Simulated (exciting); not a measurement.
# Cl L₂,₃-edge absorption of RbCl, all-electron BSE

Wanted: the near-edge spectrum and the bound core excitons at the Cl L₂,₃ edge of RbCl.

Calculated with exciting sodium; X-ray absorption, core-level Bethe-Salpeter equation, exchange and statically screened direct term, Tamm-Dancoff, all-electron LAPW+lo PBE.

The database entry behind the starting cell differs from later determinations by our own check (about 0.5 % short), so it need not match the best structure at ambient conditions.

**1. Set-up**

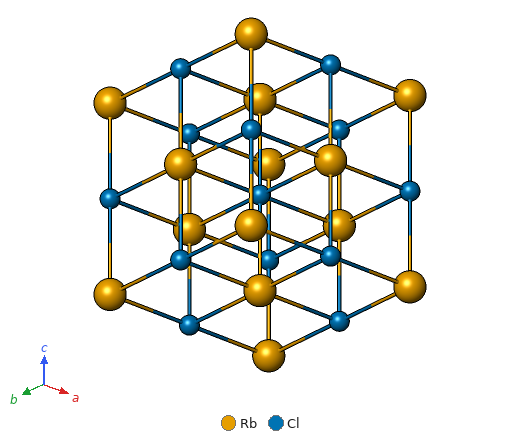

The cell as given, from a free direction (rubidium orange, chlorine blue). This picture shows the conventional cell, with its axes. Some periodic images of atoms are drawn too.

Structure file:

```
Rb Cl
1.0
     0.00000    3.27400    3.27400
     3.27400    0.00000    3.27400
     3.27400    3.27400    0.00000
Rb Cl
1 1
Direct
  0.00000 0.00000 0.00000
  0.50000 0.50000 0.50000
```

Differences between curves are given as r.m.s. difference over r.m.s. height.

**2. Ground state**

The species files are the program's own, with muffin-tin radii set in the input.

Contents of input.xml:

```
<input>
  <title>RbCl</title>
  <structure speciespath="." autormt="false" epslat="1.0e-5">
    <crystal>
      <basevect>0.0000000000 6.1869633309 6.1869633309</basevect>
      <basevect>6.1869633309 0.0000000000 6.1869633309</basevect>
      <basevect>6.1869633309 6.1869633309 0.0000000000</basevect>
    </crystal>
    <species speciesfile="Rb.xml" rmt="2.464">
      <atom coord="0.0000000000 0.0000000000 0.0000000000"/>
    </species>
    <species speciesfile="Cl.xml" rmt="2.300">
      <atom coord="0.5000000000 0.5000000000 0.5000000000"/>
    </species>
  </structure>
  <groundstate do="fromscratch" xctype="GGA_PBE" ngridk="4 4 4" rgkmax="7" gmaxvr="14" nempty="8" swidth="0.001" maxscl="100" epsengy="1e-5"/>
</input>
```

The run is started by

```bash
$ OMP_NUM_THREADS=1 mpirun -n 4 exciting
```

What it wrote:

```text
EXCITING SODIUM started
********************************************************************************
* Ground-state run starting from atomic densities                              *
********************************************************************************
+ Starting initialization                                                      +
 Lattice vectors (cartesian) :
      0.0000000000      6.1869633309      6.1869633309
      6.1869633309      0.0000000000      6.1869633309
      6.1869633309      6.1869633309      0.0000000000
 Reciprocal lattice vectors (cartesian) :
     -0.5077761877      0.5077761877      0.5077761877
      0.5077761877     -0.5077761877      0.5077761877
      0.5077761877      0.5077761877     -0.5077761877
 Unit cell volume                           :     473.6555405239
 Brillouin zone volume                      :       0.5236932585
 Species :    1 (Rb)
     parameters loaded from                 :    Rb.xml
     name                                   :    rubidium
     nuclear charge                         :     -37.00000000
     electronic charge                      :      37.00000000
     atomic mass                            :  155798.26850000
     muffin-tin radius                      :       2.46400000
     # of radial points in muffin-tin       :     400
     atomic positions (lattice) :
       1 :   0.00000000  0.00000000  0.00000000
 Species :    2 (Cl)
     parameters loaded from                 :    Cl.xml
     name                                   :    chlorine
     nuclear charge                         :     -17.00000000
     electronic charge                      :      17.00000000
     atomic mass                            :   64626.31859000
     muffin-tin radius                      :       2.30000000
     # of radial points in muffin-tin       :     300
     atomic positions (lattice) :
       1 :   0.50000000  0.50000000  0.50000000
 Total number of atoms per unit cell        :       2
 Spin treatment                             :    spin-unpolarised
 Number of Bravais lattice symmetries       :      48
 Number of crystal symmetries               :      48
 k-point grid                               :       4    4    4
 Total number of k-points                   :       8
 k-point set is reduced with crystal symmetries
 R^MT_min * |G+k|_max (rgkmax)              :       7.00000000
 Species with R^MT_min                      :       2 (Cl)
 Maximum |G+k| for APW functions            :       3.04347826
 Maximum |G| for potential and density      :      14.00000000
 G-vector grid sizes                        :      40    40    40
 Total number of G-vectors                  :   22123
 Maximum angular momentum used for
     APW functions                          :       8
     computing H and O matrix elements      :       8
     potential and density                  :       8
     inner part of muffin-tin               :       2
 Total nuclear charge                       :     -54.00000000
 Total electronic charge                    :      54.00000000
 Total core charge                          :      38.00000000
 Total valence charge                       :      16.00000000
 Number of empty states                     :       8
 Total number of valence states             :      17
 Maximum Hamiltonian size                   :     241
 Maximum number of plane-waves              :     229
 Total number of local-orbitals             :      12
 Exchange-correlation type                  :      20
     Perdew-Burke-Ernzerhof, Phys. Rev. Lett. 77, 3865 (1996)
     Generalised gradient approximation (GGA)
 Smearing scheme                            :    Gaussian
 Smearing width                             :       0.00100000
 Using multisecant Broyden potential mixing
+ Ending initialization                                                        +
********************************************************************************
* Groundstate module started                                                   *
********************************************************************************
 Output level for this task is set to normal
+ Self-consistent loop started                                                 +
 Density and potential initialised from atomic data
+ SCF iteration number :    1                                                  +
 Total energy                               :     -3445.12098408
 _______________________________________________________________
 Fermi energy                               :         0.02734249
 Kinetic energy                             :      3529.69459744
 Coulomb energy                             :     -6845.54754995
 Exchange energy                            :      -126.77917343
 Correlation energy                         :        -2.48885815
 DOS at Fermi energy (states/Ha/cell)       :         0.00000000
 Electron charges :
     core                                   :        38.00000000
     core leakage                           :         0.00020464
     valence                                :        16.00000000
     interstitial                           :         2.67588428
     charge in muffin-tin spheres :
                  atom     1    Rb          :        35.14235954
                  atom     2    Cl          :        16.18175617
     total charge in muffin-tins            :        51.32411572
     total charge                           :        54.00000000
 Estimated fundamental gap                  :         0.21888603
        valence-band maximum at    1      0.0000  0.0000  0.0000
     conduction-band minimum at    1      0.0000  0.0000  0.0000
[... further iterations ...]
| Convergence targets achieved. Performing final SCF iteration                 +
 Total energy                               :     -3443.12543437
 _______________________________________________________________
 Fermi energy                               :         0.06263041
 Kinetic energy                             :      3530.13040211
 Coulomb energy                             :     -6844.12299220
 Exchange energy                            :      -126.64550183
 Correlation energy                         :        -2.48734245
 DOS at Fermi energy (states/Ha/cell)       :         0.00000000
 Electron charges :
     core                                   :        38.00000000
     core leakage                           :         0.00020473
     valence                                :        16.00000000
     interstitial                           :         2.85839864
     charge in muffin-tin spheres :
                  atom     1    Rb          :        35.19358308
                  atom     2    Cl          :        15.94801828
     total charge in muffin-tins            :        51.14160136
     total charge                           :        54.00000000
 Estimated fundamental gap                  :         0.18740097
        valence-band maximum at    1      0.0000  0.0000  0.0000
     conduction-band minimum at    1      0.0000  0.0000  0.0000
+ Self-consistent loop stopped                                                 +
 STATE.OUT is written
********************************************************************************
* Groundstate module stopped                                                   *
********************************************************************************
 Total time spent (seconds)                 :        21.88
- CAUTION! Warnings have been written in file WARNING.OUT !                    -
| EXCITING SODIUM stopped                                                      =
```

Elapsed: 24 s, on 4 MPI ranks of Intel Xeon at 2.70GHz, shared host.

The warnings file holds hints only, no warning.

The mesh shows a gap of 5.10 eV. Core levels (Dirac, from the valence top):

| atom | level | energy (eV) |
| --- | --- | --- |
| Cl | 1s1/2 | -2741.4 |
| Cl | 2s1/2 | -243.2 |
| Cl | 2p1/2 | -183.2 |
| Cl | 2p3/2 | -181.5 |

**3. A richer basis for the empty states**

Each species file gets more local orbitals, built from u and its energy derivative at 0.15 Ha and u at 0.9 Ha.

input.xml is that of step 2.

Contents of SPECIES.xml, added lines:

```
<lo l="L">  <!-- L = 0, 1, 2 -->
  <wf matchingOrder="0" trialEnergy="0.1500" searchE="false"/>
  <wf matchingOrder="1" trialEnergy="0.1500" searchE="false"/>
  <wf matchingOrder="0" trialEnergy="0.9000" searchE="false"/>
</lo>
```

The run is started by

```bash
$ OMP_NUM_THREADS=1 mpirun -n 4 exciting
```

What it wrote:

```text
EXCITING SODIUM started
********************************************************************************
* Ground-state run starting from atomic densities                              *
********************************************************************************
+ Starting initialization                                                      +
[... lattice and species ...]
 Spin treatment                             :    spin-unpolarised
 Number of Bravais lattice symmetries       :      48
[...]
+ Self-consistent loop stopped                                                 +
 STATE.OUT is written
********************************************************************************
* Groundstate module stopped                                                   *
********************************************************************************
 Total time spent (seconds)                 :        23.31
- CAUTION! Warnings have been written in file WARNING.OUT !                    -
| EXCITING SODIUM stopped                                                      =
[key lines of the parts left out:]
Total energy                               :     -3443.12579167
Fermi energy                               :         0.06276459
```

Wall time 26 s (4 MPI ranks).

Against the first ground state the total energy moves by -5 meV an atom and the gap by -0.04 eV.

(Continued in part 2 of 3.)

[Banner, clock and machine lines of the logs are left out without a mark of their own.]

[Logs are printed without paths, hosts, clocks, repeated set-up lines and the standing remarks that a program may print on its own settings, such as how far it seeks lower states.]

[Hosts, paths, dates, database ids (printed as entryN), source tags and the programs' standing remarks are cut or masked in the printed files.]
